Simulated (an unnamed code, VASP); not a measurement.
**Cross-check of GaP between VASP and the unnamed code**

Wanted: the spread between two codes on one cell, functional and k mesh.

Calculated with the unnamed code; plane waves, with VASP 6.6.1 beside it; single point at PBE, dielectric response at PBE and single point at r2SCAN.

## (1) The starting structure

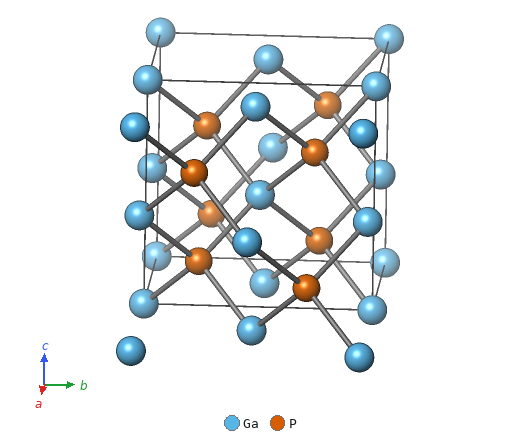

The starting structure, seen slightly off an axis (gallium blue, phosphorus orange). 2×1×1 cells are drawn. This picture shows the conventional cell, with its axes. Bonds to atoms that aren't drawn are left out. Some periodic images of atoms are drawn too.

## (2) the unnamed code: single point, PBE

The unnamed code runs on its default PAW (the set named soft_2) files.

A single point gives forces, pressure and levels at one fixed geometry, so differences don't come from the geometry; what else differs is listed under the comparison.

File input.yaml:

```yaml
crystal:
  lattice:
    - [0.0, 2.72525, 2.72525]
    - [2.72525, 0.0, 2.72525]
    - [2.72525, 2.72525, 0.0]
  atoms:
    - { symbol: Ga, position: [0.0, 0.0, 0.0] }
    - { symbol: P, position: [0.75, 0.75, 0.75] }
hamiltonian:
  xc: pbe
  pseudopotentials: { kind: paw }
kpoints:
  mp_grid: { grid: [7, 7, 7] }
scf:
  occupations: { method: gaussian, width: 0.05 }
  n_extra_bands: 4
output:
  forces: true
  stress: true
  eigenvalues: true
```

On the command line:

```bash
dft run input.yaml --threads 2 --pin off --max-ram 4608MiB --backend cpu --events-out ev --progress --plain --runs-dir out
```

Numbers of over 12 decimals in the logs are rounded to 6 here.

The program printed:

```text
scf.n_extra_bands = 4 over 9 filled bands (N_el = 18.0): the run solves 13 bands
Engine: dft, aarch64-unknown-linux-gnu
Pseudopotentials: kind: paw
Pseudopotential: Ga, paw, valence charge 13, recommended cutoff 420 eV (normal), Ga.paw
Pseudopotential: P, paw, valence charge 5, recommended cutoff 420 eV (normal), P.paw
Functional definition: PBE
  parameter kappa = 0.804
  parameter beta = 0.066725
  exchange = pbe_x(kappa = kappa, mu = beta*pi^2/3)
  correlation = pbe_c(beta = beta)
Crystal: 2 atoms, lattice volume = 40.481 Å³
Basis set: ecut = 420 eV, 749 PW (Γ), exchange–correlation on 54×54×54 points (8 copies of the dense FFT grid, shifted against one another)
Bands: 13, of which v1, the nominal top of the filled ones, is band 9 counted from 1 (8 counted from 0)
Symmetry: 24 space group operations
Space group: F-43m (ITA 216), of the structure as read, at distance tolerance 3.4e-5 Å
k-points: 20 of 343 (time reversal used)
Non-local potential: Ga, projectors of the file, l = 0: 2, l = 1: 2, l = 2: 3, l = 3: 1
Non-local potential: P, projectors of the file, l = 0: 2, l = 1: 2, l = 2: 2
PAW form: soft (Blöchl's): semilocal exchange-correlation on the pseudo side does not see the compensation charge
PAW one-centre angular grid: Ga, 590 points (default); XC on 64 Gauss nodes
PAW one-centre angular grid: P, 110 points (default); XC on 64 Gauss nodes
Initial density: superposition of atomic densities (neutral atoms: chi_scale 0, normalization atom), corrected by the library's trained network
Initial wavefunctions: pseudopotential atomic-orbital guess
Functional: x = pbe(κ = 0.804, μ = 0.219515), c = pbe(β = 0.066725)
SCF iter   1: F=—  HF=-4539.545166 eV  |F-HF|=—  |Δ(HF+E_count)|=         —  Δρ=1.51e-3  dr2=1.19e-3  ethr=1.77e-3  ⟨swp⟩=6.2  Hψ=1726  notcnv=0
preconditioner: auto → none  [insulator: Δε(μ)=1.580 eV  Ē_g=15.508 eV  σ=0.050 eV  W_gap=1.00  n_scr=14 (ndim 8)  ℏωp=24.8 eV  f_vac=0.011  D(μ)=0.00/eV (n_scr^D=0)  ε∞_Penn≈3.5]
SCF iter   2: F=—  HF=-4539.544364 eV  |F-HF|=—  |Δ(HF+E_count)|=   8.03e-4  Δρ=1.26e-3  dr2=4.32e-4  ethr=6.59e-6  ⟨swp⟩=2.4  Hψ=642  notcnv=0
SCF iter   3: F=—  HF=-4539.544172 eV  |F-HF|=—  |Δ(HF+E_count)|=   1.92e-4  Δρ=4.26e-4  dr2=5.53e-5  ethr=2.40e-6  ⟨swp⟩=2.2  Hψ=417  notcnv=0
SCF iter   4: F=—  HF=-4539.544217 eV  |F-HF|=—  |Δ(HF+E_count)|=   4.52e-5  Δρ=1.30e-4  dr2=4.45e-6  ethr=3.07e-7  ⟨swp⟩=2.0  Hψ=440  notcnv=0
SCF iter   5: F=—  HF=-4539.544217 eV  |F-HF|=—  |Δ(HF+E_count)|=   2.20e-7  Δρ=2.85e-5  dr2=4.11e-7  ethr=2.47e-8  ⟨swp⟩=2.0  Hψ=450  notcnv=0
SCF iter   6: F=-4539.544218 eV  HF=-4539.544218 eV  |F-HF|=7.49e-9  |Δ(HF+E_count)|=   4.70e-7  Δρ=1.26e-5  dr2=3.63e-8  ethr=5.56e-10  ⟨swp⟩=7.2  Hψ=1420  notcnv=0
SCF 1 converged in 6 iterations: F = -4539.544218 eV  dr2 = 3.63e-8
  greatest PAW one-centre occupation: 0.994 electrons in one spin orbital (limit 2), on the Ga atom at site 0 (counted from 0), in its partial waves of l = 2
SCF converged after 6 iterations
Free energy (F): -4539.544218 eV
Harris-Foulkes:  -4539.544218 eV  (|F-HF|=7.49e-9)
Internal energy: -4539.544218 eV  (E = F + TS)
E sigma→0 (E₀):  -4539.544218 eV
Fermi energy:    7.882693 eV
--- Per-component energies (eV) ---
  E_band       = -58.208804
  E_kinetic    = 186.331824
  E_local      = -2200.482295  (includes V_loc(G=0)·N_el)
  E_nonlocal   = 458.842030
  E_hartree    = 1017.570741
  E_xc         = -130.787581
  E_vxc        = -119.040546  (∫ρ·V_xc dr)
  E_paw        = -2558.373889  (= ΣΔE_a)
  E_vpaw       = -418.992125  (= ΣTr[D̂ρ^β])
  E_aug_tail   = -0.000104  (compensation charges beyond the density's cutoff)
  E_ewald      = -1312.644944
  E_smearing   = -0.000000  (= −TS)
  E_closure    = 0.000000  (closes the sum)
  Σ components = -4539.544218   (vs F -4539.544218, Δ=0.00e0)
--- Forces (eV/Å), atoms counted from 1 ---
  atom   1  Ga    -0.00000000     0.00000000     0.00000000
  atom   2  P      0.00000000    -0.00000000     0.00000000
  max |Σ_I F_I| component: 3.70e-17 eV/Å
--- Stress (GPa, compression-positive) ---
        2.509513       0.000000      -0.000000
       -0.000000       2.509513       0.000000
       -0.000000       0.000000       2.509513
  P = ⅓ Tr σ = 2.5095 GPa (25.095 kbar)
--- Band table (eV; the first three rows and the last of 20) ---
  k-point 0: bands = [... 5 lower, -5.4049, 7.0878, 7.0878, 7.0878, 8.9158, 10.9716, 10.9716, 10.9716]
  k-point 1: bands = [... 5 lower, -5.1414, 5.1360, 6.7992, 6.7992, 9.5384, 11.4059, 11.4059, 11.7780]
  k-point 2: bands = [... 5 lower, -4.4115, 2.6147, 6.3116, 6.3116, 9.1263, 11.8835, 11.8835, 14.0042]
  k-point 19: bands = [... 5 lower, -2.4563, 0.6014, 3.2078, 4.2914, 10.6251, 12.4022, 13.4391, 14.1339]
```

The job ended after 0.82 s (2 threads of Arm Neoverse V1, shared host; peak memory 0.34 GiB).

Reading the cycles: dr2 is the Hartree energy of the density residual (eV), the measure of convergence; HF is the Harris–Foulkes estimate of the energy, which meets the free energy F at convergence.

The run ends at a pressure of 2.51 GPa.

## (3) VASP: single point, PBE

The same cell, functional, mesh and smearing now go to VASP, with its own data sets and cutoff.

Lines of VASP's logs that name or quote its potential files are left out.

File INCAR:

```
SYSTEM = GaP
PREC = Accurate
ENCUT = 400
EDIFF = 1E-07
NELM = 100
ISMEAR = 0
SIGMA = 0.05
LREAL = .FALSE.
ALGO = Normal
GGA = PE
NBANDS = 15
LORBIT = 11
LWAVE = .FALSE.
LCHARG = .FALSE.
KPAR = 4
```

File POSCAR:

```
GaP
1.0
    0.0000000000      2.7252500000      2.7252500000
    2.7252500000      0.0000000000      2.7252500000
    2.7252500000      2.7252500000      0.0000000000
Ga P
1 1
Direct
    0.0000000000      0.0000000000      0.0000000000
    0.7500000000      0.7500000000      0.7500000000
```

File KPOINTS:

```
Automatic mesh
0
Gamma
7 7 7
0 0 0
```

Potentials, in the order of the species: Ga_d and P (PBE family, release 64).

On the command line:

```bash
mpirun -np 4 vasp_std
```

The program printed:

```text
[banner, memory and clock lines left out]
running    4 mpi-ranks, on    1 nodes
 distrk:  each k-point on    1 cores,    4 groups
 distr:  one band on    1 cores,    1 groups

 POSCAR found type information on POSCAR GaP
 POSCAR found :  2 types and       2 ions
 LDA part: xc-table for (Slater+PW92), standard interpolation
 POSCAR, INCAR and KPOINTS ok, starting setup
 FFT: planning ... GRIDC
 FFT: planning ... GRID_SOFT
 FFT: planning ... GRID
 WAVECAR not read
 entering main loop
       N       E                     dE             d eps       ncg     rms          rms(c)
DAV:   1     0.727979127763E+02    0.72798E+02   -0.78894E+03   616   0.146E+03
DAV:   2    -0.370159479833E+01   -0.76500E+02   -0.73089E+02   677   0.283E+02
DAV:   3    -0.928529142717E+01   -0.55837E+01   -0.55586E+01   740   0.632E+01
DAV:   4    -0.937949580227E+01   -0.94204E-01   -0.94182E-01   701   0.893E+00
DAV:   5    -0.938146818098E+01   -0.19724E-02   -0.19722E-02   803   0.113E+00    0.425E+00
DAV:   6    -0.913484693819E+01    0.24662E+00   -0.39901E-01   914   0.110E+01    0.280E+00
DAV:   7    -0.910788670644E+01    0.26960E-01   -0.98213E-02   748   0.219E+00    0.113E+00
DAV:   8    -0.910819117586E+01   -0.30447E-03   -0.13997E-02   740   0.152E+00    0.181E-01
DAV:   9    -0.910857329231E+01   -0.38212E-03   -0.13925E-03   735   0.551E-01    0.841E-02
DAV:  10    -0.910864173551E+01   -0.68443E-04   -0.11036E-04   932   0.114E-01    0.406E-02
DAV:  11    -0.910871295085E+01   -0.71215E-04   -0.98740E-05   656   0.868E-02    0.504E-03
DAV:  12    -0.910871263430E+01    0.31655E-06   -0.29389E-06   756   0.237E-02    0.273E-03
DAV:  13    -0.910871297074E+01   -0.33644E-06   -0.91560E-07   712   0.819E-03    0.186E-03
DAV:  14    -0.910871297801E+01   -0.72710E-08   -0.29889E-08   531   0.157E-03
   1 F= -.91087130E+01 E0= -.91087130E+01  d E =-.558622E-11
```

OUTCAR, selected parts (step 3):

```text
ion  position               nearest neighbor table
   1  0.000  0.000  0.000-   2 2.36   2 2.36   2 2.36   2 2.36
   2  0.750  0.750  0.750-   1 2.36   1 2.36   1 2.36   1 2.36

  LATTYP: Found a face centered cubic cell.
 ALAT       =     5.4505000000

 Subroutine GETGRP returns: Found 24 space group operations
 (whereof 24 operations were pure point group operations)

The static configuration has the point symmetry T_d .

 Found     20 irreducible k-points:

   k-points           NKPTS =     20   k-points in BZ     NKDIM =     20   number of bands    NBANDS=     15

   dimension x,y,z NGX =    28 NGY =   28 NGZ =   28
   dimension x,y,z NGXF=    56 NGYF=   56 NGZF=   56

   ENCUT  =  400.0 eV  29.40 Ry    5.42 a.u.   6.29  6.29  6.29*2*pi/ulx,y,z

   NELECT =      18.0000    total number of electrons

 k-points in reciprocal lattice and weights: Automatic mesh
   0.00000000  0.00000000  0.00000000       0.003
   0.14285714  0.00000000  0.00000000       0.023
   0.28571429  0.00000000  0.00000000       0.023
   0.42857143  0.00000000  0.00000000       0.023
   0.14285714  0.14285714  0.00000000       0.017
   0.28571429  0.14285714  0.00000000       0.070
   0.42857143  0.14285714  0.00000000       0.070
  -0.42857143  0.14285714  0.00000000       0.070
  -0.28571429  0.14285714  0.00000000       0.070
[...]
-0.42857143  0.42857143  0.14285714       0.070
  -0.28571429  0.42857143  0.14285714       0.070

 average (electrostatic) potential at core
       1 -65.3829       2 -83.3998

 E-fermi :   4.8646

 k-point     1 :       0.0000    0.0000    0.0000
  band No.  band energies     occupation
    ...
      5      -9.7994      2.00000
      6      -7.8393      2.00000
      7       4.6548      2.00000
      8       4.6548      2.00000
      9       4.6548      2.00000
     10       6.4781      0.00000
     11       8.5392      0.00000
     12       8.5392      0.00000
     13       8.5392      0.00000
     14      13.4589      0.00000
    ...

 k-point     2 :       0.1429    0.0000    0.0000
  band No.  band energies     occupation
    ...
      5      -9.7996      2.00000
      6      -7.5759      2.00000
      7       2.7016      2.00000
      8       4.3663      2.00000
      9       4.3663      2.00000
     10       7.1015      0.00000
     11       8.9746      0.00000
     12       8.9746      0.00000
     13       9.3477      0.00000
     14      13.7213      0.00000
    ...

 k-point     3 :       0.2857    0.0000    0.0000
  band No.  band energies     occupation
    ...
      5      -9.7975      2.00000
      6      -6.8459      2.00000
      7       0.1805      2.00000
      8       3.8788      2.00000
      9       3.8788      2.00000
     10       6.6893      0.00000
     11       9.4538      0.00000
     12       9.4538      0.00000
     13      11.5756      0.00000
     14      13.8441      0.00000
    ...

  Total        0.5778265      0.5778265      0.5778265     -0.0000000      0.0000000     -0.0000000
  in kB       22.8696227     22.8696227     22.8696227     -0.0000000      0.0000000     -0.0000000
  external PRESSURE =      22.8696227 kB  Pullay stress =       0.0000000 kB

  energy-cutoff  :      400.00
  volume of cell :       40.48
      direct lattice vectors                 reciprocal lattice vectors
     0.000000000  2.725250000  2.725250000    -0.183469406  0.183469406  0.183469406
     2.725250000  0.000000000  2.725250000     0.183469406 -0.183469406  0.183469406
     2.725250000  2.725250000  0.000000000     0.183469406  0.183469406 -0.183469406

 POSITION                                       TOTAL-FORCE (eV/Angst)
 -----------------------------------------------------------------------------------
      0.00000      0.00000      0.00000        -0.000000     -0.000000     -0.000000
      4.08788      4.08788      4.08788         0.000000      0.000000      0.000000
 -----------------------------------------------------------------------------------
    total drift:                               -0.000002     -0.000002     -0.000002

  FREE ENERGIE OF THE ION-ELECTRON SYSTEM (eV)
  ---------------------------------------------------
  free  energy   TOTEN  =        -9.1087129780 eV

  energy  without entropy=       -9.1087129780  energy(sigma->0) =       -9.10871298

 total charge
# of ion       s       p       d       tot
------------------------------------------
    1        0.861   0.850  10.012  11.723
    2        1.020   1.525   0.000   2.546
--------------------------------------------------
tot          1.881   2.375  10.012  14.269

[... 3 further parts left out ...]
```

The run ends at a pressure of 2.29 GPa.

## (4) Side by side

Known differences besides the PAW data sets themselves: the cutoff is 420 eV in the unnamed code and 400 eV in VASP; VASP leaves aspherical gradient terms in its spheres out (LASPH is not set), the unnamed code keeps them. Total energies have different zeros and are not compared.

Compared:

| quantity | unnamed code | VASP | difference |
| --- | --- | --- | --- |
| pressure (GPa) | 2.51 | 2.29 | +0.22 |
| gap on the k mesh (eV) | 1.591 | 1.587 | +0.004 |

## (5) VASP: dielectric response, PBE

The response to a field tests empty states and converges slowly with the mesh.

File INCAR:

```
SYSTEM = GaP
PREC = Accurate
ENCUT = 400
EDIFF = 1E-08
NELM = 100
ISMEAR = 0
SIGMA = 0.01
LREAL = .FALSE.
ALGO = Normal
GGA = PE
NBANDS = 15
LWAVE = .FALSE.
LCHARG = .FALSE.
KPAR = 4
LEPSILON = .TRUE.
```

POSCAR is that of step 3.

File KPOINTS:

```
Automatic mesh
0
Gamma
11 11 11
0 0 0
```

On the command line:

```bash
mpirun -np 4 vasp_std
```

The program printed:

```text
[... set-up lines as in an earlier step ...]
 entering main loop
       N       E                     dE             d eps       ncg     rms          rms(c)
DAV:   1     0.711697327795E+02    0.71170E+02   -0.80628E+03  1736   0.148E+03
DAV:   2    -0.414357909633E+01   -0.75313E+02   -0.72063E+02  1953   0.276E+02
DAV:   3    -0.930328649245E+01   -0.51597E+01   -0.51423E+01  2079   0.622E+01
DAV:   4    -0.938370053878E+01   -0.80414E-01   -0.80397E-01  2028   0.852E+00
[...]
DAV:  12    -0.911469889190E+01    0.38106E-06   -0.31183E-06  2144   0.250E-02    0.274E-03
DAV:  13    -0.911469923350E+01   -0.34160E-06   -0.96213E-07  2051   0.841E-03    0.187E-03
DAV:  14    -0.911469923242E+01    0.10859E-08   -0.35221E-08  2119   0.173E-03
   1 F= -.91146992E+01 E0= -.91146992E+01  d E =-.148452E-69
 Linear response reoptimize wavefunctions to high precision
DAV:   1    -0.911469923352E+01   -0.11059E-08   -0.39622E-09  2079   0.425E-04
DAV:   2    -0.911469923351E+01    0.16371E-10   -0.12665E-10  1267   0.874E-05
 Linear response G [H, r] |phi>, progress :
  Direction:   1
[...]
RMM:  12    -0.114874032839E+01    0.19778E-05   -0.71854E-08 12037   0.312E-04    0.459E-05
RMM:  13    -0.114873994873E+01    0.37965E-06   -0.31513E-08  7035   0.138E-04    0.968E-06
 change of polarisation eV/A/(eV/A) component  2 :     0.554     2.129     0.331
 dielectric tensor                  component  2 :     2.477    10.516     1.480
 Linear response to external field, progress :
  Direction:   3
       N       E                     dE             d eps       ncg     rms          rms(c)
RMM:   1    -0.137639853150E+00   -0.13764E+00    0.49185E+00  7088   0.809E+00
RMM:   2    -0.112398310103E+01   -0.98634E+00   -0.73763E-02 12966   0.174E+00    0.146E+00
RMM:   3    -0.108969573177E+01    0.34287E-01   -0.29734E-02 13104   0.986E-01    0.856E-01
RMM:   4    -0.112801246293E+01   -0.38317E-01   -0.28067E-02 13226   0.955E-01    0.180E-01
[...]
RMM:  12    -0.114874044273E+01    0.19041E-05   -0.63610E-08 11961   0.310E-04    0.454E-05
RMM:  13    -0.114874006643E+01    0.37630E-06   -0.22131E-08  7033   0.138E-04    0.102E-05
RMM:  14    -0.114873969183E+01    0.37460E-06   -0.76582E-09  5154   0.750E-05    0.896E-06
 change of polarisation eV/A/(eV/A) component  3 :     0.458     0.515     2.129
 dielectric tensor                  component  3 :     2.049     2.300    10.516
 Born effective charges drift removed
```

Hardware: 4 MPI ranks of AMD EPYC 9R45 (Zen 5), shared host.

From OUTCAR (step 5):

```text
  Total        0.5775911      0.5775911      0.5775911     -0.0000000     -0.0000000     -0.0000000
  in kB       22.8603063     22.8603063     22.8603063     -0.0000000     -0.0000000     -0.0000000
  external PRESSURE =      22.8603063 kB  Pullay stress =       0.0000000 kB

 POSITION                                       TOTAL-FORCE (eV/Angst)
 -----------------------------------------------------------------------------------
      0.00000      0.00000      0.00000         0.000000      0.000000      0.000000
      4.08788      4.08788      4.08788        -0.000000     -0.000000     -0.000000
 -----------------------------------------------------------------------------------
    total drift:                               -0.000002     -0.000002     -0.000002

 MACROSCOPIC STATIC DIELECTRIC TENSOR (including local field effects in DFT)
 ------------------------------------------------------
          10.516302    -0.000000    -0.000000
           0.000000    10.516302     0.000000
          -0.000000     0.000000    10.516302
 ------------------------------------------------------

[... 1 part as in an earlier step ...]

[... 1 further part left out ...]
```

## (6) the unnamed code: dielectric response, PBE

The same cell, functional and mesh now go to the unnamed code, which takes its cutoff from its data sets.

input.yaml, the sections that differ from step 2:

```yaml
kpoints:
  mp_grid: { grid: [11, 11, 11] }
scf:
  occupations: { method: fixed }
dielectric:
  method: response
# crystal, hamiltonian: as in step 2
# output: removed
```

On the command line:

```bash
dft run input.yaml --threads 2 --pin off --max-ram 4608MiB --backend cpu --events-out ev --progress --plain --runs-dir out
```

The program printed:

```text
[...]
Crystal: 2 atoms, lattice volume = 40.481 Å³
Basis set: ecut = 420 eV, 749 PW (Γ), exchange–correlation on 54×54×54 points (8 copies of the dense FFT grid, shifted against one another)
Bands: 13, of which v1, the nominal top of the filled ones, is band 9 counted from 1 (8 counted from 0)
Symmetry: 24 space group operations
k-points: 216 of 1331 (irreducible under 4 space group operations, time reversal used)
[...]
site 0:
         2.14764    0.00000   -0.00000
         0.00000    2.14764    0.00000
         0.00000    0.00000    2.14764
    site 1:
        -2.14764   -0.00000    0.00000
        -0.00000   -2.14764   -0.00000
        -0.00000   -0.00000   -2.14764
  Z* charge neutrality: 4.563e-5 e pre-enforcement
  solved inside a basis spanned on kpoints, on 12×12×12 k-points, its susceptibility summed on 16×16×16: ε∞ is read to err by 3.4e-2, Z* by 1.4e-2 e (field_mesh: kpoints solves on kpoints); Z* is corrected for what the basis lacks
[key lines of the parts left out:]
SCF converged after 8 iterations
Free energy (F): -4539.550131 eV
Fermi energy:    7.084537 eV
```

Run time: 47 s. Hardware: 2 threads; peak memory 0.73 GiB; 93 s of CPU time.

(Part 1 of 2 ends here.)

[Lines on the potential files, build, host, timing and source positions are cut from VASP's logs without a mark.]

[Logs are printed without paths, hosts, clocks, repeated set-up lines and the standing remarks that a program may print on its own settings, such as how far it seeks lower states.]

[Hosts, paths, dates, database ids (printed as entryN), source tags and the programs' standing remarks are cut or masked in the printed files.]
